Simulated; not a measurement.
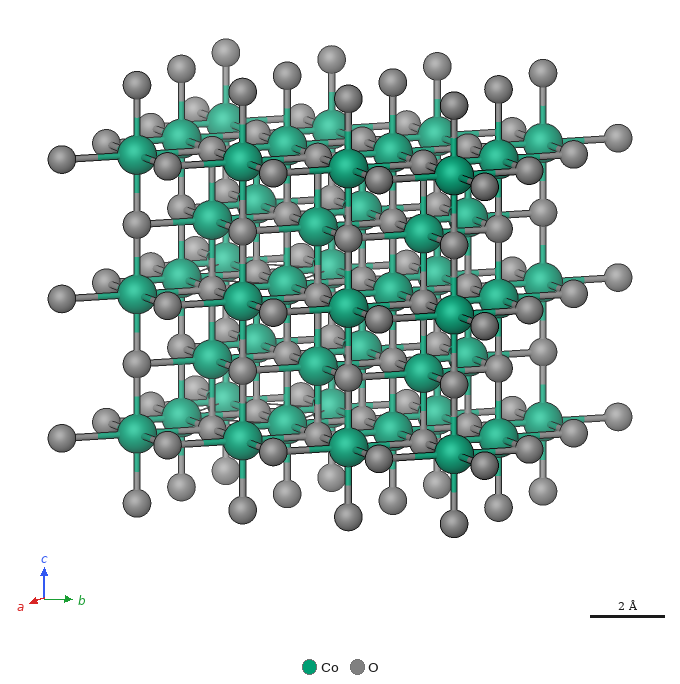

**Figure 1.** The input geometry (ball-and-stick view of the cell 2 times as large as that of the calculation, set on its symmetry axes, repeated 2 × 3 × 2, seen slightly off an axis; bonded neighbours outside the cell are drawn too). An atom can appear more than once, as a periodic image. Near neighbours in the periodic cell (some may lie outside the picture): Co has 6 O at 1.93 to 2.22 Å; O has 6 Co at 1.93 to 2.22 Å.

CoO: geometry relaxation (part 1 of 2)

The run: geometry relaxation of CoO (2 atoms in the cell). Method and program: DFT PBEsol, scalar-relativistic, plane waves, PAW, spin-polarised.

The structure derives from an entry of the Crystallography Open Database. It belongs to a series of runs on one base structure; here: film's bulk on the substrate's plane, third vector and atoms relaxed. Figures and captions count atoms from 1; the log counts them from 0 in places.

The input:
```yaml
crystal:
  lattice:
    - [3.1393032033, 0.0, 0.0]
    - [0.0, 3.1393032033, 0.0]
    - [1.5696516016, 1.5696516016, 1.9308284193]
  atoms:
    - { symbol: Co, position: [0.0, 0.0, 0.0], spin: 2.57 }
    - { symbol: O, position: [0.5, 0.5, 0.0], spin: 0.32 }
basis:
  ecutwfc: 420
kpoints:
  mp_grid: { grid: [11, 11, 18] }
hamiltonian:
  xc: pbesol
scf:
  occupations: { method: gaussian, width: 0.1 }
output:
  forces: true
  stress: true
  eigenvalues: true
  populations: true
  write_density: true
  write_potential: true
  elf: true
  volumetric_format: npy
magnetization:
  spin_polarized: true
relax:
  adjacent_minimum: "off"
  f_tol: 0.01
  max_steps: 50
  cell: { fix: [a, b, gamma], stress_tol: 0.1 }
```

Run on 4 threads of Intel Xeon @ 2.90GHz (Ice Lake), 32 GiB of memory available, shared host.

Run as:
```bash
dft run input.yaml --threads 4 --pin off --max-ram 10240MiB --backend cpu --events-out ev --progress --plain --runs-dir out
```

The program's output:
```
Warning: crystal.symmetry: narrowed to the stabiliser of the k-point mesh — unitary ops 16 → 4; excluded 12 operations that carry a point of the 11×11×18 mesh (shift [0, 0, 0]) off the mesh (the run samples exactly the mesh kpoints.mp_grid names, as under crystal.symmetry.detect: false, and its converged state has the mesh's symmetry, not the crystal's; ε∞, the Born charges and the force constants of a linear response (`dielectric:` by the response, `phonons.method: dfpt`) are averaged over those of the crystal's operations that the state keeps within a tolerance, where `mesh_tensors`, `unaveraged_element` or `gamma_mean_max_change_ev_ang2` stands beside them; a row that `dielectric.field_direction` solves alone is averaged likewise, with nothing beside; a Γ-centred mesh of equal divisions is mapped onto itself by every operation and keeps the whole group, as does a half-shifted one under kpoints.further_shifts: images)
Engine: dft, x86_64-unknown-linux-gnu
Pseudopotentials: kind: paw
Pseudopotential: Co, paw, valence charge 17, recommended cutoff 420 eV (normal), Co.paw
Pseudopotential: O, paw, valence charge 6, recommended cutoff 420 eV (normal), O.paw
Functional definition: PBEsol
  exchange = pbesol_x
  correlation = pbesol_c
Crystal: 2 atoms, lattice volume = 19.029 Å³
Basis set: ecut = 420 eV, 363 PW (Γ), exchange–correlation on 48×48×40 points (8 copies of the dense FFT grid, shifted against one another)
Bands: 17, of which v1, the nominal top of the filled ones, is band 12 counted from 1 (11 counted from 0)
Symmetry: 4 space group operations
k-points: 600 of 2178
Non-local potential: Co, projectors of the file, l = 0: 3, l = 1: 2, l = 2: 3, l = 3: 1
Non-local potential: O, projectors of the file, l = 0: 2, l = 1: 2, l = 2: 1
PAW form: soft (Blöchl's): semilocal exchange-correlation on the pseudo side does not see the compensation charge
PAW frozen core: Co, regenerated for the run's functional, and the local potential with it (the file was generated under x = pbe(κ = 0.804, μ = 0.2195149727645171), c = pbe(β = 0.06672455060314922))
PAW frozen core: O, regenerated for the run's functional, and the local potential with it (the file was generated under x = pbe(κ = 0.804, μ = 0.2195149727645171), c = pbe(β = 0.06672455060314922))
PAW one-centre angular grid: Co, 590 points (default); XC on 64 Gauss nodes
PAW one-centre angular grid: O, 110 points (default); XC on 64 Gauss nodes
Initial density: superposition of atomic densities (chi_scale 0.1, normalization cell, long waves kept (reshape's long-wave potential 0.00 eV rms))
Starting moments: Σ|m| = 2.89 μB on 2 of 2 sites
Initial wavefunctions: pseudopotential atomic-orbital guess
Functional: x = pbesol(κ = 0.804, μ = 0.12345679012345678), c = pbesol(β = 0.046)
SCF iter   1: F=—  HF=-5650.931442 eV  |F-HF|=—  |Δ(HF+E_count)|=         —  Δρ=1.17e-1 (↑9.73e-2 ↓1.17e-1)  dr2=6.54e0  dr2_m=8.00e-2  M=2.529 μB ∫|m|=2.532 μB  β_m=0.30  ethr=3.10e-3  ⟨swp⟩=5.4  Hψ=87149  notcnv=0
Mixer restart at iter 1: flushing history
preconditioner: auto → none  [metal: Δε(μ)=0.000 eV  Ē_g=13.462 eV  σ=0.100 eV  W_gap=0.00  n_scr=8 (ndim 8)  ℏωp=33.0 eV  f_vac=0.000  D(μ)=3.96/eV (n_scr^D=62)  sad-step TF]
SCF iter   2: F=—  HF=-5651.025938 eV  |F-HF|=—  |Δ(HF+E_count)|=   9.45e-2  Δρ=5.50e-2 (↑3.96e-2 ↓5.50e-2)  dr2=1.44e0  dr2_m=3.89e-2  M=2.566 μB ∫|m|=2.572 μB  β_m=0.40  ethr=3.10e-3  ⟨swp⟩=3.6  Hψ=50444  notcnv=0  defer=711
SCF iter   3: F=—  HF=-5651.574804 eV  |F-HF|=—  |Δ(HF+E_count)|=   5.49e-1  Δρ=2.40e-2 (↑1.77e-2 ↓2.40e-2)  dr2=8.35e-2  dr2_m=1.65e-2  M=2.616 μB ∫|m|=2.627 μB  β_m=0.53  ethr=3.10e-3  ⟨swp⟩=2.6  Hψ=39381  notcnv=0  defer=708
SCF iter   4: F=—  HF=-5652.065104 eV  |F-HF|=—  |Δ(HF+E_count)|=         —  Δρ=2.53e-2 (↑7.59e-3 ↓2.53e-2)  dr2=6.29e-2  dr2_m=2.70e-2  M=2.697 μB ∫|m|=2.711 μB  β_m=0.53  ethr=3.63e-4  ⟨swp⟩=2.0  Hψ=44935  notcnv=0  defer=684
Mixer restart at iter 4: flushing history
SCF iter   5: F=—  HF=-5652.190060 eV  |F-HF|=—  |Δ(HF+E_count)|=         —  Δρ=1.21e-2 (↑1.21e-2 ↓9.39e-3)  dr2=2.46e-2  dr2_m=8.89e-3  M=2.691 μB ∫|m|=2.705 μB  β_m=0.53  ethr=2.73e-4  ⟨swp⟩=2.0  Hψ=40140  notcnv=0  defer=684
Mixer restart at iter 5: flushing history
SCF iter   6: F=—  HF=-5652.217752 eV  |F-HF|=—  |Δ(HF+E_count)|=   2.77e-2  Δρ=2.05e-2 (↑5.40e-3 ↓2.05e-2)  dr2=5.45e-2  dr2_m=1.83e-2  M=2.759 μB ∫|m|=2.775 μB  β_m=0.50  ethr=1.07e-4  ⟨swp⟩=2.0  Hψ=49734  notcnv=0  defer=681
SCF iter   7: F=—  HF=-5652.224547 eV  |F-HF|=—  |Δ(HF+E_count)|=   6.79e-3  Δρ=7.13e-3 (↑5.96e-3 ↓7.13e-3)  dr2=1.66e-3  dr2_m=6.00e-3  M=2.740 μB ∫|m|=2.755 μB  β_m=0.24  ethr=1.07e-4  ⟨swp⟩=2.8  Hψ=39139  notcnv=0  defer=681
SCF iter   8: F=—  HF=-5652.231460 eV  |F-HF|=—  |Δ(HF+E_count)|=   6.91e-3  Δρ=4.50e-3 (↑4.37e-3 ↓4.50e-3)  dr2=9.49e-4  dr2_m=2.67e-3  M=2.753 μB ∫|m|=2.768 μB  β_m=0.60  ethr=7.23e-6  ⟨swp⟩=1.5  Hψ=33010  notcnv=0  defer=675
SCF iter   9: F=—  HF=-5652.235218 eV  |F-HF|=—  |Δ(HF+E_count)|=   3.76e-3  Δρ=4.96e-4 (↑4.02e-4 ↓4.96e-4)  dr2=9.92e-5  dr2_m=7.33e-6  M=2.777 μB ∫|m|=2.792 μB  β_m=0.59  ethr=4.13e-6  ⟨swp⟩=2.0  Hψ=34411  notcnv=0  defer=675
SCF iter  10: F=—  HF=-5652.235253 eV  |F-HF|=—  |Δ(HF+E_count)|=   3.51e-5  Δρ=3.09e-4 (↑1.91e-4 ↓3.09e-4)  dr2=7.58e-6  dr2_m=8.52e-6  M=2.777 μB ∫|m|=2.793 μB  β_m=0.59  ethr=4.31e-7  ⟨swp⟩=2.0  Hψ=28874  notcnv=0  defer=675
SCF iter  11: F=—  HF=-5652.235263 eV  |F-HF|=—  |Δ(HF+E_count)|=   9.45e-6  Δρ=1.53e-4 (↑7.16e-5 ↓1.53e-4)  dr2=1.85e-6  dr2_m=1.78e-6  M=2.777 μB ∫|m|=2.793 μB  β_m=0.79  ethr=3.30e-8  ⟨swp⟩=2.0  Hψ=28102  notcnv=0  defer=675
SCF iter  12: F=—  HF=-5652.235265 eV  |F-HF|=—  |Δ(HF+E_count)|=   1.69e-6  Δρ=2.40e-5 (↑8.75e-6 ↓2.40e-5)  dr2=9.72e-8  dr2_m=1.39e-8  M=2.778 μB ∫|m|=2.793 μB  β_m=0.89  ethr=8.04e-9  ⟨swp⟩=2.0  Hψ=28339  notcnv=0  defer=675
SCF iter  13: F=-5652.235265 eV  HF=-5652.235265 eV  |F-HF|=8.66e-10  |Δ(HF+E_count)|=   2.96e-9  Δρ=2.92e-6 (↑8.64e-7 ↓2.92e-6)  dr2=1.38e-9  dr2_m=3.14e-10  M=2.777 μB ∫|m|=2.793 μB  ethr=4.23e-10  ⟨swp⟩=7.7  Hψ=121117  notcnv=0
SCF 1 converged in 13 iterations: F = -5652.235265 eV  dr2 = 1.38e-9
  greatest PAW one-centre occupation: 1.004 electrons in one spin orbital (limit 2), on the Co atom at site 0 (counted from 0), in its partial waves of l = 1
relax step   1: F+E_penalty+E_count = -5652.23526462 eV  Δ(F+E_penalty+E_count) = +0.000e0 eV  max|allowed force component| = 3.155e-30 eV/Å  Δτ_max = 0.0000 Å  P = -3.263 GPa  Ω = 19.029 Å³  fix = [a, b, gamma]  reactions: a -6.136, b -6.136 GPa; gamma -0.050 GPa/rad  (13 SCF iters, dr2 threshold 1.00e-7 eV, accepted)
Crystal: 2 atoms, lattice volume = 19.055 Å³
Initial density: handed on by an earlier stage of this run
Starting moments: Σ|m| = 2.89 μB on 2 of 2 sites; this step starts from the density that it was given
Initial wavefunctions: those handed on with the density
iter 1 solved again at ethr=2.19e-8 eV; its pass at ethr=3.10e-3 eV (dr2=5.03e-6 eV) is discarded
SCF iter   1: F=—  HF=-5652.235463 eV  |F-HF|=—  |Δ(HF+E_count)|=         —  Δρ=3.06e-4 (↑3.06e-4 ↓2.40e-4)  dr2=5.21e-6  dr2_m=9.57e-6  M=2.780 μB ∫|m|=2.796 μB  β_m=0.65  ethr=2.19e-8  ⟨swp⟩=2.5  Hψ=116725  notcnv=0
preconditioner: auto → none  [metal: Δε(μ)=0.001 eV  Ē_g=13.882 eV  σ=0.100 eV  W_gap=0.01  n_scr=0 (ndim 8)  ℏωp=32.9 eV  f_vac=0.000  D(μ)=2.88/eV (n_scr^D=50)]
SCF iter   2: F=—  HF=-5652.235478 eV  |F-HF|=—  |Δ(HF+E_count)|=   1.50e-5  Δρ=2.63e-4 (↑7.46e-5 ↓2.63e-4)  dr2=7.93e-6  dr2_m=3.55e-6  M=2.781 μB ∫|m|=2.797 μB  β_m=0.56  ethr=2.19e-8  ⟨swp⟩=2.0  Hψ=34422  notcnv=0
SCF iter   3: F=—  HF=-5652.235488 eV  |F-HF|=—  |Δ(HF+E_count)|=   1.07e-5  Δρ=1.96e-4 (↑1.96e-4 ↓8.46e-5)  dr2=1.35e-6  dr2_m=3.14e-6  M=2.781 μB ∫|m|=2.797 μB  β_m=0.53  ethr=2.19e-8  ⟨swp⟩=2.0  Hψ=34740  notcnv=0
SCF iter   4: F=—  HF=-5652.235493 eV  |F-HF|=—  |Δ(HF+E_count)|=   4.59e-6  Δρ=9.81e-5 (↑4.94e-5 ↓9.81e-5)  dr2=4.34e-7  dr2_m=9.23e-7  M=2.782 μB ∫|m|=2.798 μB  β_m=0.81  ethr=5.86e-9  ⟨swp⟩=2.3  Hψ=34137  notcnv=0
SCF iter   5: F=—  HF=-5652.235493 eV  |F-HF|=—  |Δ(HF+E_count)|=   2.75e-7  Δρ=3.04e-5 (↑1.88e-5 ↓3.04e-5)  dr2=2.30e-7  dr2_m=2.16e-8  M=2.783 μB ∫|m|=2.799 μB  β_m=0.86  ethr=1.89e-9  ⟨swp⟩=2.0  Hψ=34765  notcnv=0
SCF iter   6: F=—  HF=-5652.235494 eV  |F-HF|=—  |Δ(HF+E_count)|=   3.36e-7  Δρ=1.86e-5 (↑1.05e-5 ↓1.86e-5)  dr2=7.16e-8  dr2_m=1.69e-8  M=2.783 μB ∫|m|=2.799 μB  β_m=0.74  ethr=9.99e-10  ⟨swp⟩=2.2  Hψ=30610  notcnv=0
SCF iter   7: F=-5652.235494 eV  HF=-5652.235494 eV  |F-HF|=1.68e-9  |Δ(HF+E_count)|=   4.63e-8  Δρ=4.30e-6 (↑7.79e-7 ↓4.30e-6)  dr2=1.97e-9  dr2_m=1.01e-9  M=2.783 μB ∫|m|=2.799 μB  ethr=3.11e-10  ⟨swp⟩=5.0  Hψ=107914  notcnv=0
SCF 2 converged in 7 iterations: F = -5652.235494 eV  dr2 = 1.97e-9
relax step   2: F+E_penalty+E_count = -5652.23549371 eV  Δ(F+E_penalty+E_count) = -2.291e-4 eV  max|allowed force component| = 1.262e-29 eV/Å  Δτ_max = 0.0000 Å  P = -3.617 GPa  Ω = 19.055 Å³  energy of the carried Pulay correction = -1.326e-4 eV  fix = [a, b, gamma]  reactions: a -6.363, b -6.363 GPa; gamma -0.047 GPa/rad  (7 SCF iters, dr2 threshold 2.00e-7 eV, accepted)
Crystal: 2 atoms, lattice volume = 19.137 Å³
Basis set: ecut = 420 eV, 367 PW (Γ), exchange–correlation on 48×48×40 points (8 copies of the dense FFT grid, shifted against one another)
iter 1 solved again at ethr=1.93e-7 eV; its pass at ethr=3.10e-3 eV (dr2=4.44e-5 eV) is discarded
SCF iter   1: F=—  HF=-5652.235292 eV  |F-HF|=—  |Δ(HF+E_count)|=         —  Δρ=9.11e-4 (↑9.11e-4 ↓7.33e-4)  dr2=4.59e-5  dr2_m=8.72e-5  M=2.792 μB ∫|m|=2.808 μB  β_m=0.65  ethr=1.93e-7  ⟨swp⟩=2.9  Hψ=125164  notcnv=0
preconditioner: auto → none  [metal: Δε(μ)=0.001 eV  Ē_g=13.843 eV  σ=0.100 eV  W_gap=0.00  n_scr=0 (ndim 8)  ℏωp=32.9 eV  f_vac=0.000  D(μ)=2.93/eV (n_scr^D=58)]
SCF iter   2: F=—  HF=-5652.235431 eV  |F-HF|=—  |Δ(HF+E_count)|=   1.38e-4  Δρ=7.83e-4 (↑2.25e-4 ↓7.83e-4)  dr2=6.84e-5  dr2_m=3.25e-5  M=2.793 μB ∫|m|=2.809 μB  β_m=0.57  ethr=1.93e-7  ⟨swp⟩=2.0  Hψ=34400  notcnv=0
SCF iter   3: F=—  HF=-5652.235533 eV  |F-HF|=—  |Δ(HF+E_count)|=   1.02e-4  Δρ=5.95e-4 (↑5.95e-4 ↓2.35e-4)  dr2=1.43e-5  dr2_m=2.73e-5  M=2.795 μB ∫|m|=2.810 μB  β_m=0.59  ethr=1.93e-7  ⟨swp⟩=2.0  Hψ=34745  notcnv=0
SCF iter   4: F=—  HF=-5652.235572 eV  |F-HF|=—  |Δ(HF+E_count)|=   3.91e-5  Δρ=2.88e-4 (↑1.19e-4 ↓2.88e-4)  dr2=4.67e-6  dr2_m=7.04e-6  M=2.797 μB ∫|m|=2.813 μB  β_m=0.80  ethr=6.22e-8  ⟨swp⟩=2.3  Hψ=34118  notcnv=0
SCF iter   5: F=—  HF=-5652.235573 eV  |F-HF|=—  |Δ(HF+E_count)|=   1.40e-6  Δρ=8.10e-5 (↑5.25e-5 ↓8.10e-5)  dr2=1.62e-6  dr2_m=1.60e-7  M=2.799 μB ∫|m|=2.815 μB  β_m=0.88  ethr=2.03e-8  ⟨swp⟩=2.0  Hψ=34489  notcnv=0
SCF iter   6: F=—  HF=-5652.235576 eV  |F-HF|=—  |Δ(HF+E_count)|=   2.53e-6  Δρ=5.03e-5 (↑3.26e-5 ↓5.03e-5)  dr2=6.05e-7  dr2_m=1.20e-7  M=2.799 μB ∫|m|=2.815 μB  β_m=0.74  ethr=7.05e-9  ⟨swp⟩=2.2  Hψ=31299  notcnv=0
SCF iter   7: F=—  HF=-5652.235576 eV  |F-HF|=—  |Δ(HF+E_count)|=   2.68e-7  Δρ=6.39e-6 (↑3.12e-6 ↓6.39e-6)  dr2=2.76e-9  dr2_m=2.61e-9  M=2.799 μB ∫|m|=2.815 μB  β_m=0.84  ethr=2.63e-9  ⟨swp⟩=2.0  Hψ=29350  notcnv=0
SCF iter   8: F=-5652.235576 eV  HF=-5652.235576 eV  |F-HF|=4.04e-10  |Δ(HF+E_count)|=   1.98e-9  Δρ=2.14e-6 (↑4.70e-7 ↓2.14e-6)  dr2=5.66e-10  dr2_m=1.63e-10  M=2.799 μB ∫|m|=2.815 μB  ethr=1.20e-11  ⟨swp⟩=4.6  Hψ=102839  notcnv=0
SCF 3 converged in 8 iterations: F = -5652.235576 eV  dr2 = 5.66e-10
relax step   3: F+E_penalty+E_count = -5652.23557593 eV  Δ(F+E_penalty+E_count) = -8.221e-5 eV  max|allowed force component| = 1.578e-30 eV/Å  Δτ_max = 0.0000 Å  P = -4.684 GPa  Ω = 19.137 Å³  energy of the carried Pulay correction = -5.382e-4 eV  fix = [a, b, gamma]  reactions: a -7.054, b -7.054 GPa; gamma -0.034 GPa/rad  (8 SCF iters, dr2 threshold 2.00e-7 eV, accepted)
Initial wavefunctions: pseudopotential atomic-orbital guess (no wavefunctions were taken with the density)
iter 1 solved again at ethr=2.00e-8 eV; its pass at ethr=3.10e-3 eV (dr2=4.61e-6 eV) is discarded
SCF iter   1: F=—  HF=-5652.236139 eV  |F-HF|=—  |Δ(HF+E_count)|=         —  Δρ=1.78e-4 (↑1.42e-4 ↓1.78e-4)  dr2=9.58e-7  dr2_m=2.53e-7  M=2.799 μB ∫|m|=2.815 μB  β_m=0.65  ethr=2.00e-8  ⟨swp⟩=3.0  Hψ=147428  notcnv=0
preconditioner: auto → none  [metal: Δε(μ)=0.001 eV  Ē_g=13.835 eV  σ=0.100 eV  W_gap=0.01  n_scr=0 (ndim 8)  ℏωp=32.9 eV  f_vac=0.000  D(μ)=2.92/eV (n_scr^D=58)]
SCF iter   2: F=—  HF=-5652.236165 eV  |F-HF|=—  |Δ(HF+E_count)|=   2.63e-5  Δρ=6.66e-5 (↑5.77e-5 ↓6.66e-5)  dr2=6.34e-7  dr2_m=1.61e-8  M=2.799 μB ∫|m|=2.815 μB  β_m=0.41  ethr=4.17e-9  ⟨swp⟩=2.0  Hψ=28920  notcnv=0
SCF iter   3: F=—  HF=-5652.236166 eV  |F-HF|=—  |Δ(HF+E_count)|=   1.01e-6  Δρ=5.34e-5 (↑4.34e-5 ↓5.34e-5)  dr2=6.34e-8  dr2_m=1.05e-8  M=2.799 μB ∫|m|=2.815 μB  β_m=0.56  ethr=2.76e-9  ⟨swp⟩=2.1  Hψ=28344  notcnv=0
SCF iter   4: F=—  HF=-5652.236169 eV  |F-HF|=—  |Δ(HF+E_count)|=   3.16e-6  Δρ=1.24e-5 (↑7.85e-6 ↓1.24e-5)  dr2=1.72e-8  dr2_m=2.24e-9  M=2.799 μB ∫|m|=2.815 μB  β_m=0.54  ethr=2.76e-10  ⟨swp⟩=2.0  Hψ=28944  notcnv=0
SCF iter   5: F=—  HF=-5652.236170 eV  |F-HF|=—  |Δ(HF+E_count)|=   8.89e-8  Δρ=5.39e-6 (↑5.39e-6 ↓4.41e-6)  dr2=1.28e-9  dr2_m=2.96e-9  M=2.799 μB ∫|m|=2.815 μB  β_m=0.77  ethr=7.47e-11  ⟨swp⟩=2.7  Hψ=33497  notcnv=0
SCF iter   6: F=—  HF=-5652.236170 eV  |F-HF|=—  |Δ(HF+E_count)|=   1.06e-7  Δρ=1.45e-6 (↑9.93e-7 ↓1.45e-6)  dr2=1.38e-10  dr2_m=2.20e-10  M=2.799 μB ∫|m|=2.815 μB  β_m=0.83  ethr=5.54e-12  ⟨swp⟩=2.0  Hψ=29365  notcnv=0
SCF iter   7: F=—  HF=-5652.236170 eV  |F-HF|=—  |Δ(HF+E_count)|=  1.83e-10  Δρ=1.66e-7 (↑1.04e-7 ↓1.66e-7)  dr2=4.79e-12  dr2_m=1.18e-12  M=2.799 μB ∫|m|=2.815 μB  β_m=0.92  ethr=1.00e-12  ⟨swp⟩=2.0  Hψ=29196  notcnv=0
SCF iter   8: F=-5652.236170 eV  HF=-5652.236170 eV  |F-HF|=2.73e-12  |Δ(HF+E_count)|=  2.55e-11  Δρ=1.79e-7 (↑3.88e-8 ↓1.79e-7)  dr2=3.74e-12  dr2_m=1.75e-12  M=2.799 μB ∫|m|=2.815 μB  ethr=1.00e-12  ⟨swp⟩=3.4  Hψ=75179  notcnv=0
SCF 4 converged in 8 iterations: F = -5652.236170 eV  dr2 = 3.74e-12
relax step   4: F+E_penalty+E_count = -5652.23616965 eV  Δ(F+E_penalty+E_count) = -5.937e-4 eV  max|allowed force component| = 7.889e-31 eV/Å  Δτ_max = 0.0000 Å  P = -4.637 GPa  Ω = 19.137 Å³  fix = [a, b, gamma]  reactions: a -7.026, b -7.026 GPa; gamma -0.034 GPa/rad  stress off target by 1.44e-1 GPa on what of the cell is left free  SCF on the basis re-selected at this cell (its energy is not comparable with the rows above)  (8 SCF iters)
basis re-selected at this cell: Δ(F+E_penalty+E_count) = -5.937e-4 eV, ΔP = +0.047 GPa vs the last step (what re-selecting the basis moved, of the pressure what is left beyond the Pulay correction that the steps carried, after the strain that the cell walked since its last selection, with what the two solves' SCF thresholds leave and, on support functions, any second-order correction that the steps lacked; it is no measure of the basis error at this ecutwfc). This SCF's stress stands 1.44e-1 GPa from its target on what of the cell is left free (relax.cell.stress_tol is 1.00e-1 GPa) and its largest allowed force component is 7.89e-31 eV/Å (relax.f_tol is 1.00e-2 eV/Å): not within both, so this SCF does not close the relaxation
Crystal: 2 atoms, lattice volume = 19.143 Å³
Basis set: ecut = 420 eV, 371 PW (Γ), exchange–correlation on 48×48×40 points (8 copies of the dense FFT grid, shifted against one another)
iter 1 solved again at ethr=1.17e-9 eV; its pass at ethr=3.10e-3 eV (dr2=2.70e-7 eV) is discarded
```

Cost: the PBEsol cell relaxation behind this (2 atoms in its input) took 36 s on 4 threads of Intel Xeon Platinum 8375C (Ice Lake). The machine was shared, and the program was a development build.
